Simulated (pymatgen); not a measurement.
# Diffraction lines of MoTe₂

MoTe₂ is hexagonal, space group P6₃/mmc (No. 194). The neutron powder pattern was calculated from the crystal structure from 10° to 90° for neutrons of 2.41 Å (kinematic theory, the nuclei alone scatter, the atoms at rest). Lines under 2 % of the strongest are left out.

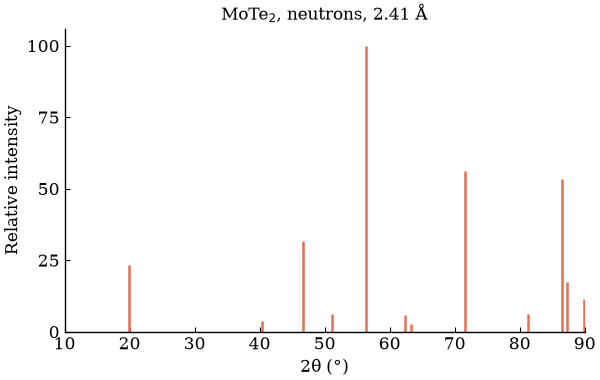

**What d belongs to the highest line, at 2θ = 56.41°?** d = λ / (2 sin θ) = 2.4100 / (2 × sin 28.200°) = 2.550 Å; the planes are (103).

**Where would the line at 71.62° stand with neutrons of 1.8 Å?** The spacing stays at 2.059 Å, so sin θ = 1.8 / (2 × 2.059) = 0.4369 and 2θ = 51.8°.

**(110) stands at 86.47° and (002) at 19.86°. What are a and c of this hexagonal cell?** (110) gives a = d√(4(h² + hk + k²)/3) = 1.759 × 2.000 = 3.52 Å; (002) gives c = 2d = 2 × 6.987 = 13.97 Å.

The run (pymatgen, neutron powder pattern, Te2Mo) took 2.3 s on 1 thread of Arm Neoverse N1, shared host.
